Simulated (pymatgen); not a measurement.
# X-ray and neutron powder patterns of ZnGeO₃

ZnGeO₃, trigonal, space group R3c (No. 161); a = 5.094 Å and c = 13.263 Å (computed by DFT). Both patterns were computed from this one structure by kinematic theory, for X-rays of 0.4342 Å and neutrons of 1.622 Å (nuclear scattering alone). The axis Q = 4π sin θ/λ doesn’t depend on the wavelength, so lines of the same planes stand at the same place.

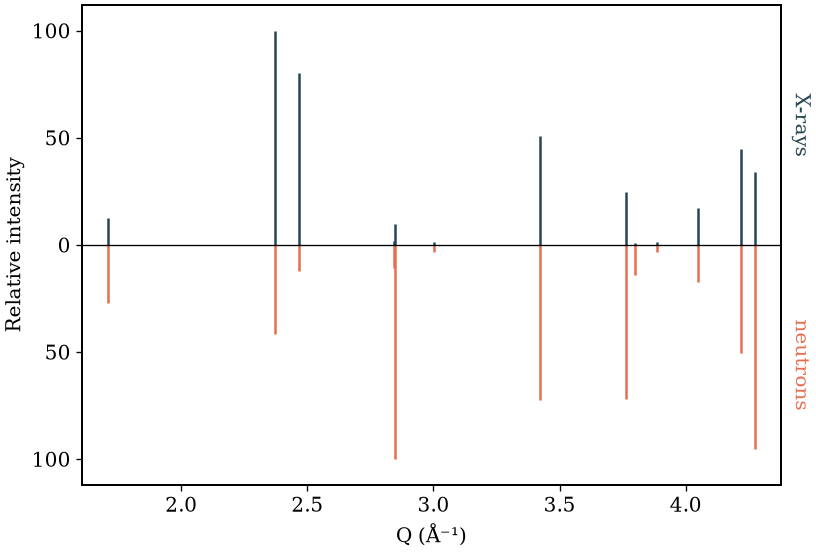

In the range that both cover, (104) (d = 2.651 Å) is the strongest line with X-rays and (113) (d = 2.207 Å) with neutrons. (113) goes from 10 % with X-rays to 100 % with neutrons. (110) goes from 80 % with X-rays to 12 % with neutrons. X-rays scatter from electrons, so Ge with 32 of them outweighs O with 8, and the atoms' scattering falls off towards high Q. Neutrons scatter from nuclei, without such a fall-off, and with scattering lengths that have nothing to do with the number of electrons: 8.2 fm for Ge, 5.7 fm for Zn and 5.8 fm for O. Both patterns are scaled to their strongest line in the range shown; lines under about 0.5 % are missing. Whether ZnGeO₃ takes this structure at room conditions isn't tested here.

What the underlying runs cost (pymatgen, ZnGeO3), all on 1 thread of Arm Neoverse V2, shared host:

| run | wall time |
| --- | --- |
| X-ray powder pattern | 1.3 s |
| neutron powder pattern | 1.3 s |
